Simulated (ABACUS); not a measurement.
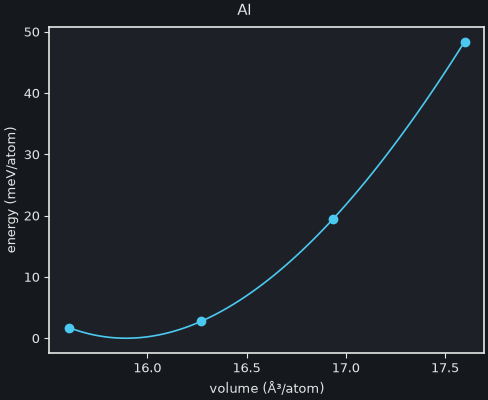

The figure shows the energy against volume for Al, space group Fm-3m (No. 225).

The given structure:
```xyz
1
Lattice="0.0000 2.0248 2.0248 2.0248 0.0000 2.0248 2.0248 2.0248 0.0000" Properties=species:S:1:pos:R:3 pbc="T T T"
Al    0.0000    0.0000    0.0000
```

Method: DFT in plane waves or numerical atomic orbitals with pseudopotentials, no spin polarisation; energies at scaled volumes of the given cell, shape and fractions fixed, counted from the fit's minimum, third-order Birch-Murnaghan fit (ABACUS 3.10.1). Level: TPSS.

- k mesh: 7×7×7
- occupations: Fermi–Dirac
- smearing width: 0.05 eV
- potentials: SG15 ONCV 1.2 PBE
- wave cutoff: 938.8 eV
- density cutoff: 3755 eV
- program settings: basis pw

From this curve and the settings, what does the calculation give for the pressure at the same points?

The pressure falls from 1.59 GPa at volume 15.61 Å³/atom to −8.49 GPa at 17.60 Å³/atom, and changes sign near 15.86 Å³/atom.

```tsv
volume (Å³/atom)	pressure (GPa)
15.61	1.59
16.27	-2.60
16.93	-5.92
17.60	-8.49
```

Keep in mind: coarse k mesh.

Cost: 5 timed runs behind this (TPSS equation of state) took 2.4 to 9.6 s of wall time each (median 2.4 s), on 4 MPI ranks of AMD EPYC 9R45 (Zen 5). Launch command: `OMP_NUM_THREADS=1 mpirun -np 4 abacus > log`. The hosts were shared with other jobs.
